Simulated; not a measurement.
# Ba2CuWO6 (I4/m): the volume at zero pressure, part 3 of 4

Aim: the volume at which the pressure of Ba2CuWO6 (I4/m) vanishes.

DFT PBE+U (U_eff = 4 eV on Cu 3d), scalar-relativistic, plane waves, PAW. Earlier steps stand in the parts before.

## Step 4: The same volume, run 3

Contents of input.yaml:

```yaml
crystal:
  lattice:
    - [-2.7821, 2.7821, 4.31815]
    - [2.7821, -2.7821, 4.31815]
    - [2.7821, 2.7821, -4.31815]
  atoms:
    - { symbol: Ba, position: [0.75, 0.25, 0.5] }
    - { symbol: Ba, position: [0.25, 0.75, 0.5] }
    - { symbol: Cu, position: [0.0, 0.0, 0.0], spin: 0.74 }
    - { symbol: W, position: [0.5, 0.5, 0.0] }
    - { symbol: O, position: [0.238, 0.272, 0.51] }
    - { symbol: O, position: [0.272, 0.762, 0.034] }
    - { symbol: O, position: [0.762, 0.728, 0.49] }
    - { symbol: O, position: [0.728, 0.238, 0.966] }
    - { symbol: O, position: [0.28, 0.28, 0.0] }
    - { symbol: O, position: [0.72, 0.72, 0.0] }
basis:
  ecutwfc: 420
  ecutrho_ratio: 4
kpoints:
  mp_grid: { grid: [6, 6, 6] }
hamiltonian:
  xc: pbe
  hubbard: { sites: [{ species: Cu, l: d, u_eff: 4.0 }] }
scf:
  occupations: { method: gaussian, width: 0.05 }
  lower_state_search: "off"
output:
  forces: true
  stress: true
  eigenvalues: true
  populations: true
magnetization:
  spin_polarized: true
relax:
  f_tol: 0.04
  max_steps: 40
  cell: { stress_tol: 0.4, fix: [volume] }
checkpoint:
  read: start.run
  write: ck
  compress: false
  write_wavefunctions: false
  write_every: 100000
```

start.run is the folder with the converged state of an earlier run on this cell.

Launch:

```
$ dft run input.yaml --threads 8 --pin off --max-ram 22528MiB --backend cpu --events-out ev --progress --plain --runs-dir out
```

The log of the run:

```text
Warning: checkpoint.read: spin seed differs: saved 21ddd99ba0ca…, current 7cfa795fa012…; the loaded state replaces the seed-built initial guess (but the starting_ns of a DFT+U solve that opens without the state's occupation matrices), so the run may converge into the producing seed's basin, or, where the symmetry group that follows from this deck's starting moments and starting_ns does not hold the saved magnetisation, lose that magnetisation at its first build. Where atoms have moved since the state was saved, this difference can also decide whether moments are moved with them. A self-consistent run of this deck without the state starts from its starting moments and, under a DFT+U term, its starting_ns
Warning: RAYON_NUM_THREADS=8 ignored (pool sized by the plan → 8); use --threads N
Ba: projections on atomic orbitals take those of the free atom [Kr 4d10] 5s2 5p6 6s2, of charge +0.00 (hamiltonian.pseudopotentials.projection_atoms); the dataset's partial waves leave at most 9.7e-6 of an orbital's norm unspanned inside its sphere
Cu: projections on atomic orbitals take those of the free atom [Ne] 3s2 3p6 3d10 4s1, of charge +0.00 (hamiltonian.pseudopotentials.projection_atoms); the dataset's partial waves leave at most 2.0e-6 of an orbital's norm unspanned inside its sphere
W: projections on atomic orbitals take those of the free atom [Kr 4d10 4f14] 5s2 5p6 5d4 6s2, of charge +0.00 (hamiltonian.pseudopotentials.projection_atoms); the dataset's partial waves leave at most 6.5e-5 of an orbital's norm unspanned inside its sphere
O: projections on atomic orbitals take those of the free atom [He] 2s2 2p4, of charge +0.00 (hamiltonian.pseudopotentials.projection_atoms); the dataset's partial waves leave at most 1.9e-8 of an orbital's norm unspanned inside its sphere
[... 11 set-up lines as earlier in the session ...]
Crystal: 10 atoms, lattice volume = 133.691 Å³
Basis set: ecut = 420 eV, 2615 PW (Γ), exchange–correlation on 80×80×80 points (8 copies of the dense FFT grid, shifted against one another)
Bands: 55, of which v1, the nominal top of the filled ones, is band 45 counted from 1 (44 counted from 0)
[... 2 set-up lines as earlier in the session ...]
Magnetic group: BNS 87.75 (UNI 735), of the structure as read, at distance tolerance 5.1e-5 Å
k-points: 36 of 216
[... 10 set-up lines as earlier in the session ...]
Starting moments: Σ|m| = 0.74 μB on 1 of 10 sites; this step starts from the density that it was given
[... 2 set-up lines as earlier in the session ...]
iter 1 solved again at ethr=8.07e-8 eV; its pass at ethr=3.10e-3 eV (dr2=7.19e-5 eV) is discarded
SCF iter   1: F=—  HF=-32320.517729 eV  |F-HF|=—  |Δ(HF+E_count)|=         —  Δρ=2.96e-6 (↑2.96e-6 ↓2.93e-6)  dr2=2.72e-8  dr2_m=1.41e-9  M=1.000 μB ∫|m|=1.069 μB  β_m=0.30  ethr=8.07e-8  ⟨swp⟩=3.8  Hψ=31068  notcnv=0
preconditioner: auto → Resta (q_TF=auto, 2.549 Å⁻¹)  ε∞=5.2  [insulator: Δε(μ)=0.644 eV  Ē_g=13.329 eV  σ=0.050 eV  W_gap=1.00  n_scr=34 (ndim 8)  ℏωp=27.4 eV  f_vac=0.000  D(μ)=0.00/eV (n_scr^D=0)  ε∞_Penn≈5.2]
spin=Collinear: Resta preconditioning applied to the charge; magnetization (m = ρ↑ − ρ↓) channel mixes plain (no charge-response kernel on spin).
SCF iter   2: F=-32320.517729 eV  HF=-32320.517729 eV  |F-HF|=2.55e-9  |Δ(HF+E_count)|=   2.09e-9  Δρ=2.16e-6 (↑2.16e-6 ↓1.92e-6)  dr2=1.08e-8  dr2_m=6.06e-10  M=1.000 μB ∫|m|=1.069 μB  ethr=3.05e-11  ⟨swp⟩=10.0  Hψ=20688  notcnv=0
SCF 1 converged in 2 iterations: F = -32320.517729 eV  dr2 = 1.08e-8
relax step   1: F+E_penalty+E_count = -32320.51772851 eV  Δ(F+E_penalty+E_count) = +0.000e0 eV  max|allowed force component| = 5.297e-1 eV/Å  Δτ_max = 0.0000 Å  P = +5.231 GPa  Ω = 133.691 Å³  fix = [volume]  reactions: volume +5.231 GPa  (2 SCF iters, dr2 threshold 1.00e-7 eV, accepted)
Initial density: handed on by an earlier stage of this run
Initial wavefunctions: those handed on with the density
iter 1 solved again at ethr=1.56e-6 eV; its pass at ethr=3.10e-3 eV (dr2=1.38e-3 eV) is discarded
SCF iter   1: F=—  HF=-32320.530962 eV  |F-HF|=—  |Δ(HF+E_count)|=         —  Δρ=7.25e-4 (↑6.29e-4 ↓7.25e-4)  dr2=1.52e-3  dr2_m=4.94e-5  M=1.000 μB ∫|m|=1.069 μB  β_m=0.30  ethr=1.56e-6  ⟨swp⟩=2.6  Hψ=17812  notcnv=0
preconditioner: auto → Resta (q_TF=auto, 2.549 Å⁻¹)  ε∞=5.3  [insulator: Δε(μ)=0.662 eV  Ē_g=13.306 eV  σ=0.050 eV  W_gap=1.00  n_scr=34 (ndim 8)  ℏωp=27.4 eV  f_vac=0.000  D(μ)=0.00/eV (n_scr^D=0)  ε∞_Penn≈5.3]
spin=Collinear: Resta preconditioning applied to the charge; magnetization (m = ρ↑ − ρ↓) channel mixes plain (no charge-response kernel on spin).
SCF iter   2: F=—  HF=-32320.530790 eV  |F-HF|=—  |Δ(HF+E_count)|=   1.73e-4  Δρ=5.11e-4 (↑4.18e-4 ↓5.11e-4)  dr2=6.98e-4  dr2_m=3.12e-5  M=1.000 μB ∫|m|=1.069 μB  β_m=0.60  ethr=1.56e-6  ⟨swp⟩=1.1  Hψ=3967  notcnv=0
SCF iter   3: F=—  HF=-32320.530688 eV  |F-HF|=—  |Δ(HF+E_count)|=   1.01e-4  Δρ=1.29e-4 (↑1.29e-4 ↓1.29e-4)  dr2=9.41e-5  dr2_m=1.50e-6  M=1.000 μB ∫|m|=1.069 μB  β_m=0.59  ethr=7.84e-7  ⟨swp⟩=2.0  Hψ=6909  notcnv=0
SCF iter   4: F=—  HF=-32320.530677 eV  |F-HF|=—  |Δ(HF+E_count)|=   1.13e-5  Δρ=5.08e-5 (↑3.95e-5 ↓5.08e-5)  dr2=8.02e-6  dr2_m=1.92e-7  M=1.000 μB ∫|m|=1.069 μB  β_m=0.67  ethr=1.06e-7  ⟨swp⟩=2.0  Hψ=5896  notcnv=0
SCF iter   5: F=—  HF=-32320.530681 eV  |F-HF|=—  |Δ(HF+E_count)|=   3.64e-6  Δρ=2.35e-5 (↑1.56e-5 ↓2.35e-5)  dr2=1.28e-6  dr2_m=9.57e-8  M=1.000 μB ∫|m|=1.069 μB  β_m=0.83  ethr=9.01e-9  ⟨swp⟩=2.0  Hψ=7056  notcnv=0
SCF iter   6: F=—  HF=-32320.530685 eV  |F-HF|=—  |Δ(HF+E_count)|=   4.04e-6  Δρ=6.25e-5 (↑2.62e-5 ↓6.25e-5)  dr2=6.47e-6  dr2_m=4.61e-7  M=1.000 μB ∫|m|=1.069 μB  β_m=0.67  ethr=1.12e-9  ⟨swp⟩=9.8  Hψ=20948  notcnv=0  recentre
SCF iter   7: F=-32320.530684 eV  HF=-32320.530684 eV  |F-HF|=1.62e-7  |Δ(HF+E_count)|=   9.16e-7  Δρ=1.08e-5 (↑6.82e-6 ↓1.08e-5)  dr2=1.21e-7  dr2_m=1.54e-8  M=1.000 μB ∫|m|=1.069 μB  ethr=1.12e-9  ⟨swp⟩=3.7  Hψ=15592  notcnv=0
SCF 2 converged in 7 iterations: F = -32320.530684 eV  dr2 = 1.21e-7
relax step   2: F+E_penalty+E_count = -32320.53068408 eV  Δ(F+E_penalty+E_count) = -1.296e-2 eV  max|allowed force component| = 8.305e-2 eV/Å  Δτ_max = 0.0144 Å  P = +4.392 GPa  Ω = 133.691 Å³  energy of the carried Pulay correction = +9.656e-15 eV  fix = [volume]  reactions: volume +4.392 GPa  (7 SCF iters, dr2 threshold 1.00e-6 eV, accepted)
iter 1 solved again at ethr=6.61e-7 eV; its pass at ethr=3.10e-3 eV (dr2=5.89e-4 eV) is discarded
SCF iter   1: F=—  HF=-32320.533078 eV  |F-HF|=—  |Δ(HF+E_count)|=         —  Δρ=5.76e-4 (↑4.19e-4 ↓5.76e-4)  dr2=6.84e-4  dr2_m=4.32e-5  M=1.000 μB ∫|m|=1.069 μB  β_m=0.30  ethr=6.61e-7  ⟨swp⟩=2.3  Hψ=18173  notcnv=0
preconditioner: auto → Resta (q_TF=auto, 2.549 Å⁻¹)  ε∞=5.3  [insulator: Δε(μ)=0.672 eV  Ē_g=13.307 eV  σ=0.050 eV  W_gap=1.00  n_scr=34 (ndim 8)  ℏωp=27.4 eV  f_vac=0.000  D(μ)=0.00/eV (n_scr^D=0)  ε∞_Penn≈5.3]
spin=Collinear: Resta preconditioning applied to the charge; magnetization (m = ρ↑ − ρ↓) channel mixes plain (no charge-response kernel on spin).
SCF iter   2: F=—  HF=-32320.533065 eV  |F-HF|=—  |Δ(HF+E_count)|=   1.32e-5  Δρ=4.18e-4 (↑3.04e-4 ↓4.18e-4)  dr2=3.52e-4  dr2_m=2.39e-5  M=1.000 μB ∫|m|=1.069 μB  β_m=0.65  ethr=6.61e-7  ⟨swp⟩=1.1  Hψ=3970  notcnv=0
SCF iter   3: F=—  HF=-32320.533114 eV  |F-HF|=—  |Δ(HF+E_count)|=   4.90e-5  Δρ=1.78e-4 (↑1.52e-4 ↓1.78e-4)  dr2=1.32e-4  dr2_m=1.61e-6  M=1.000 μB ∫|m|=1.069 μB  β_m=0.57  ethr=3.95e-7  ⟨swp⟩=2.0  Hψ=6734  notcnv=0
SCF iter   4: F=—  HF=-32320.533101 eV  |F-HF|=—  |Δ(HF+E_count)|=   1.30e-5  Δρ=6.87e-5 (↑3.70e-5 ↓6.87e-5)  dr2=5.74e-6  dr2_m=6.66e-7  M=1.000 μB ∫|m|=1.069 μB  β_m=0.78  ethr=1.48e-7  ⟨swp⟩=2.0  Hψ=6829  notcnv=0
SCF iter   5: F=—  HF=-32320.533109 eV  |F-HF|=—  |Δ(HF+E_count)|=   8.89e-6  Δρ=5.68e-5 (↑2.95e-5 ↓5.68e-5)  dr2=5.33e-6  dr2_m=4.05e-7  M=1.000 μB ∫|m|=1.069 μB  β_m=0.86  ethr=6.45e-9  ⟨swp⟩=2.6  Hψ=7237  notcnv=0
SCF iter   6: F=—  HF=-32320.533114 eV  |F-HF|=—  |Δ(HF+E_count)|=   4.45e-6  Δρ=2.09e-5 (↑1.25e-5 ↓2.09e-5)  dr2=4.64e-7  dr2_m=7.88e-8  M=1.000 μB ∫|m|=1.069 μB  β_m=0.93  ethr=1.02e-9  ⟨swp⟩=7.3  Hψ=20184  notcnv=0
SCF iter   7: F=-32320.533116 eV  HF=-32320.533117 eV  |F-HF|=8.57e-8  |Δ(HF+E_count)|=   2.57e-6  Δρ=1.43e-5 (↑7.47e-6 ↓1.43e-5)  dr2=3.47e-7  dr2_m=3.04e-8  M=1.000 μB ∫|m|=1.069 μB  ethr=5.21e-10  ⟨swp⟩=4.9  Hψ=15047  notcnv=0
SCF 3 converged in 7 iterations: F = -32320.533116 eV  dr2 = 3.47e-7
relax step   3: F+E_penalty+E_count = -32320.53311643 eV  Δ(F+E_penalty+E_count) = -2.432e-3 eV  max|allowed force component| = 2.928e-2 eV/Å  Δτ_max = 0.0119 Å  P = +4.321 GPa  Ω = 133.691 Å³  fix = [volume]  reactions: volume +4.321 GPa  (7 SCF iters, dr2 threshold 9.08e-7 eV, accepted)
[... 14 lines left out ...]
relax step   4: F+E_penalty+E_count = -32320.53538361 eV  Δ(F+E_penalty+E_count) = -2.267e-3 eV  max|allowed force component| = 5.113e-2 eV/Å  Δτ_max = 0.0253 Å  P = +4.346 GPa  Ω = 133.691 Å³  fix = [volume]  reactions: volume +4.346 GPa  (10 SCF iters, accepted)
[... 13 lines left out ...]
relax step   5: F+E_penalty+E_count = -32320.53745739 eV  Δ(F+E_penalty+E_count) = -2.074e-3 eV  max|allowed force component| = 1.534e-2 eV/Å  Δτ_max = 0.0387 Å  P = +4.418 GPa  Ω = 133.691 Å³  energy of the carried Pulay correction = -3.115e-16 eV  fix = [volume]  reactions: volume +4.418 GPa  (9 SCF iters, dr2 threshold 1.63e-7 eV, accepted)
Initial wavefunctions: pseudopotential atomic-orbital guess (no wavefunctions were taken with the density)
iter 1 solved again at ethr=7.81e-8 eV; its pass at ethr=3.10e-3 eV (dr2=6.95e-5 eV) is discarded
SCF iter   1: F=—  HF=-32320.537599 eV  |F-HF|=—  |Δ(HF+E_count)|=         —  Δρ=3.96e-5 (↑3.96e-5 ↓3.59e-5)  dr2=2.63e-7  dr2_m=6.52e-9  M=1.000 μB ∫|m|=1.070 μB  β_m=0.30  ethr=7.81e-8  ⟨swp⟩=3.8  Hψ=30707  notcnv=0
preconditioner: auto → Resta (q_TF=auto, 2.549 Å⁻¹)  ε∞=5.2  [insulator: Δε(μ)=0.684 eV  Ē_g=13.311 eV  σ=0.050 eV  W_gap=1.00  n_scr=34 (ndim 8)  ℏωp=27.4 eV  f_vac=0.001  D(μ)=0.00/eV (n_scr^D=0)  ε∞_Penn≈5.2]
spin=Collinear: Resta preconditioning applied to the charge; magnetization (m = ρ↑ − ρ↓) channel mixes plain (no charge-response kernel on spin).
SCF iter   2: F=—  HF=-32320.537634 eV  |F-HF|=—  |Δ(HF+E_count)|=   3.50e-5  Δρ=2.78e-5 (↑2.78e-5 ↓2.52e-5)  dr2=1.11e-7  dr2_m=3.04e-9  M=1.000 μB ∫|m|=1.070 μB  β_m=0.57  ethr=2.95e-10  ⟨swp⟩=3.4  Hψ=9258  notcnv=0
SCF iter   3: F=—  HF=-32320.537668 eV  |F-HF|=—  |Δ(HF+E_count)|=   3.39e-5  Δρ=5.91e-6 (↑5.58e-6 ↓5.91e-6)  dr2=3.57e-8  dr2_m=1.47e-9  M=1.000 μB ∫|m|=1.070 μB  β_m=0.51  ethr=1.25e-10  ⟨swp⟩=2.0  Hψ=6452  notcnv=0
SCF iter   4: F=-32320.537669 eV  HF=-32320.537669 eV  |F-HF|=1.25e-9  |Δ(HF+E_count)|=   1.19e-6  Δρ=8.72e-7 (↑6.75e-7 ↓8.72e-7)  dr2=1.82e-9  dr2_m=9.10e-11  M=1.000 μB ∫|m|=1.070 μB  ethr=7.19e-12  ⟨swp⟩=5.6  Hψ=18753  notcnv=0
SCF 6 converged in 4 iterations: F = -32320.537669 eV  dr2 = 1.82e-9
relax step   6: F+E_penalty+E_count = -32320.53766943 eV  Δ(F+E_penalty+E_count) = -2.120e-4 eV  max|allowed force component| = 1.534e-2 eV/Å  Δτ_max = 0.0000 Å  P = +4.417 GPa  Ω = 133.691 Å³  fix = [volume]  reactions: volume +4.417 GPa  stress off target by 1.10e-1 GPa on what of the cell is left free  SCF on the basis re-selected at this cell (its energy is not comparable with the rows above)  (4 SCF iters)
basis re-selected at this cell: Δ(F+E_penalty+E_count) = -2.120e-4 eV, ΔP = -0.001 GPa vs the last step (what re-selecting the basis moved, of the pressure what is left beyond the Pulay correction that the steps carried, after the strain that the cell walked since its last selection, with what the two solves' SCF thresholds leave and, on support functions, any second-order correction that the steps lacked; it is no measure of the basis error at this ecutwfc). This SCF's stress stands 1.10e-1 GPa from its target on what of the cell is left free (relax.cell.stress_tol is 4.00e-1 GPa) and its largest allowed force component is 1.53e-2 eV/Å (relax.f_tol is 4.00e-2 eV/Å): within both
SCF converged after 4 iterations
Magnetization: 1.0000 μB (45.0000 up, 44.0000 down)
Absolute magnetization: 1.0546 μB (∫|ρ↑−ρ↓|, with the PAW one-centre terms)
Spin contamination: 0.0010 ħ² per cell (⟨S²⟩ above its minimum at these occupations)
Per-site moments (μB) at R_I (Å): [(-0.0010293529396978366, 1.150602024333994), (-0.0010293529396979582, 1.150602024333994), (0.6816719562052794, 0.8243962856504999), (0.015062787442954724, 0.7923775680537424), (0.07002311902713149, 0.7971056634560606), (0.0700231190271313, 0.7971056634560608), (0.0700231190271314, 0.7971056634560607), (0.07002311902713136, 0.7971056634560613), (0.00010000808695504476, 0.7923775680537424), (0.00010000808695500866, 0.7923775680537424)]
Free energy (F): -32320.537669 eV
Harris-Foulkes:  -32320.537669 eV  (|F-HF|=1.25e-9)
Internal energy: -32320.537669 eV  (E = F + TS)
E sigma→0 (E₀):  -32320.537669 eV
Fermi energy:    10.995682 eV
--- Per-component energies (eV) ---
  E_band       = -625.427282
  E_kinetic    = 2138.213463
  E_local      = -9119.615931  (includes V_loc(G=0)·N_el)
  E_nonlocal   = 788.826556
  E_hartree    = 3816.996752
  E_xc         = -1138.508824
  E_vxc        = -1194.587290  (∫ρ·V_xc dr)
  E_hubbard    = 0.570224  (on-site DFT+U / exact-exchange correction)
  E_vhub       = -17.460875  (the Hubbard potential's part of the band-sum identity)
  E_paw        = -21621.235726  (= ΣΔE_a)
  E_vpaw       = -854.814123  (= ΣTr[D̂ρ^β])
  E_aug_tail   = 0.014809  (compensation charges beyond the density's cutoff)
  E_ewald      = -7185.798993
  E_smearing   = -0.000000  (= −TS)
  E_closure    = -0.000000  (closes the sum)
  Σ components = -32320.537669   (vs F -32320.537669, Δ=0.00e0)
--- Forces (eV/Å), atoms counted from 1 ---
  atom   1  Ba    -0.00000000     0.00000000     0.00000000
  atom   2  Ba     0.00000000     0.00000000    -0.00000000
  atom   3  Cu     0.00000000     0.00000000     0.00000000
  atom   4  W     -0.00000000     0.00000000     0.00000000
  atom   5  O     -0.01533650    -0.00453779     0.00000000
  atom   6  O      0.00453779    -0.01533650    -0.00000000
  atom   7  O      0.01533650     0.00453779    -0.00000000
  atom   8  O     -0.00453779     0.01533650     0.00000000
  atom   9  O      0.00000000     0.00000000     0.00016399
  atom  10  O     -0.00000000     0.00000000    -0.00016399
  max |Σ_I F_I| component: 5.20e-18 eV/Å
--- Stress (GPa, compression-positive) ---
        4.472117       0.000028       0.000000
       -0.000028       4.472117      -0.000000
        0.000000      -0.000000       4.307063
  P = ⅓ Tr σ = 4.4171 GPa (44.171 kbar)
--- Band table (eV; the first three rows and the last of 72) ---
  k-point 0 ↑: bands = ["-101.6530", "-63.9231", "-59.4646", "-59.4646", "-58.0696", "-28.2055", "-28.2055", "-28.1493", "-14.5242", "-14.2879", "-7.0643", "-6.3858", "-6.1815", "-5.8587", "-5.8587", "-5.5018", "-0.4491", "-0.4491", "-0.1271", "0.1860", "0.4081", "0.4081", "4.0493", "4.4273", "5.7713", "5.8801", "6.5074", "6.5074", "7.4758", "7.5436", "7.5436", "7.5710", "7.5710", "7.9828", "8.2980", "8.3394", "9.0761", "9.2482", "9.2482", "9.8649", "9.8649", "10.0137", "10.2164", "10.2164", "10.4278", "13.7371", "13.9268", "13.9268", "14.9887", "15.9546", "16.4685", "16.7939", "16.7939", "16.9969", "18.7702"]
  k-point 1 ↑: bands = ["-101.6530", "-63.9231", "-59.4646", "-59.4646", "-58.0696", "-28.2058", "-28.2056", "-28.1494", "-14.4939", "-14.3081", "-7.0292", "-6.4481", "-6.2089", "-5.9277", "-5.8932", "-5.5583", "-0.2740", "-0.2014", "-0.0015", "0.2310", "0.4365", "0.4523", "4.1424", "4.9419", "5.7766", "5.9022", "6.2994", "6.3726", "6.5427", "7.1720", "7.2294", "7.4113", "7.7085", "7.9217", "8.3031", "8.7580", "9.0306", "9.1953", "9.2064", "9.7293", "9.8194", "9.9011", "10.0935", "10.1922", "10.2097", "13.8117", "13.9006", "13.9968", "15.5040", "16.4075", "16.8428", "17.0618", "17.3247", "17.5752", "18.6519"]
  k-point 2 ↑: bands = ["-101.6530", "-63.9233", "-59.4646", "-59.4646", "-58.0696", "-28.2059", "-28.2057", "-28.1494", "-14.4318", "-14.3478", "-7.0375", "-6.6345", "-6.2294", "-5.9640", "-5.9048", "-5.6642", "0.0926", "0.2568", "0.3199", "0.3699", "0.4953", "0.5441", "4.1488", "4.8567", "5.7948", "5.9279", "5.9392", "6.4951", "6.5790", "6.8216", "6.9172", "7.2218", "7.6009", "7.6670", "8.3028", "8.5324", "8.6308", "9.1494", "9.2883", "9.3675", "9.4645", "9.6619", "9.8789", "9.9553", "10.1427", "13.5867", "14.2169", "14.2790", "16.3384", "16.6926", "17.4767", "17.8842", "18.4315", "18.4707", "18.5822"]
  k-point 35 ↓: bands = ["-100.7388", "-63.9086", "-58.2992", "-58.2992", "-57.7494", "-28.1822", "-28.1822", "-28.1404", "-14.4598", "-14.3191", "-7.1885", "-6.3458", "-6.1794", "-5.8402", "-5.8402", "-5.4135", "0.0423", "0.0423", "0.4707", "0.4707", "0.5703", "0.6485", "4.5426", "5.2382", "5.6738", "6.0120", "6.2728", "6.2728", "7.2897", "7.3467", "7.3467", "7.3994", "7.3994", "8.1372", "8.6380", "8.7851", "8.9498", "9.5947", "9.5947", "9.6481", "9.6481", "9.9370", "9.9370", "10.4874", "11.3396", "13.5781", "14.3954", "14.3954", "16.2344", "16.4969", "17.5550", "18.4033", "18.7599", "19.0858", "19.3580"]
Occupation matrices written to <dir>
--- Relaxed structure (5 steps of the walk, 5 accepted, 1 SCFs on fresh bases) ---
  F+E_penalty+E_count = -32320.53766943 eV   max|allowed force component| = 1.534e-2 eV/Å   (the final SCF, on the basis selected at the relaxed cell)
  cell:  # Å, volume = 133.6913 Å³
    - [-2.7786933100166222, 2.7786933100166222, 4.3287446316041285]
    - [2.7786933100166222, -2.7786933100166222, 4.3287446316041285]
    - [2.7786933100166222, 2.7786933100166222, -4.3287446316041285]
  atoms:
    - { symbol: Ba, position: [0.75, 0.25000000000000006, 0.5] }
    - { symbol: Ba, position: [0.25000000000000006, 0.75, 0.5] }
    - { symbol: Cu, position: [1.4950022214066423e-19, 4.8176558416775926e-20, 1.4808843159645288e-19] }
    - { symbol: W, position: [0.5000000000000001, 0.5000000000000001, 1.480884315964528e-19] }
    - { symbol: O, position: [0.24790991366724155, 0.26051066202777184, 0.5084205756950135] }
    - { symbol: O, position: [0.26051066202777196, 0.7520900863327586, 0.012600748360530295] }
    - { symbol: O, position: [0.7520900863327584, 0.739489337972228, 0.4915794243049866] }
    - { symbol: O, position: [0.7394893379722283, 0.24790991366724144, 0.98739925163947] }
    - { symbol: O, position: [0.27812097039990147, 0.27812097039990147, 1.4808843159645293e-19] }
    - { symbol: O, position: [0.7218790296000988, 0.7218790296000988, 1.4808843159645283e-19] }
--- Löwdin populations: 10 sites ---
  site symbol       q [e]    m [muB]
     0     Ba      8.2413    -0.0008
     1     Ba      8.2413    -0.0008
     2     Cu     17.8336     0.6271
     3      W     12.3349     0.0154
     4      O      6.9037     0.0877
     5      O      6.9037     0.0877
     6      O      6.9037     0.0877
     7      O      6.9037     0.0877
     8      O      6.9552     0.0007
     9      O      6.9552     0.0007
  spilling = 0.009256 (of n_electrons = 89.000000)
```

Run time: 40 s. Hardware: 8 threads of AMD EPYC 7R43 (Zen 3), shared host; peak memory 1.2 GiB.

The steps of the relaxation:

```csv
step,energy from step 1 (meV/atom),largest force component (eV/Å),pressure (GPa),volume (Å³/atom)
1,0.0,0.530,5.23,13.369
2,-1.3,0.083,4.39,13.369
3,-1.5,0.029,4.32,13.369
4,-1.8,0.051,4.35,13.369
5,-2.0,0.015,4.42,13.369
6,-2.0,0.015,4.42,13.369
```

Step 1 is the start. Step 6 repeats the geometry before it on a plane-wave basis chosen anew for the final cell, which leaves the energy as it was. The run keeps the 8 symmetry operations that it found, so it can't reach a distortion that breaks them.

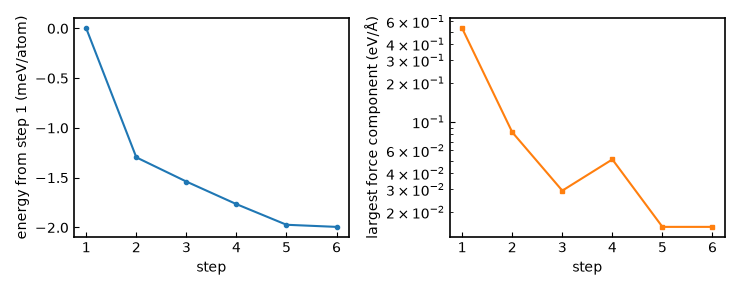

Energy and largest force along the relaxation.

This gives: volume 13.369 Å³/atom, pressure 4.42 GPa, gap on the mesh 0.68 eV, moments in the atoms' spheres Cu 0.68; O 0.07 μB.

(Part 3 of 4 ends here.)
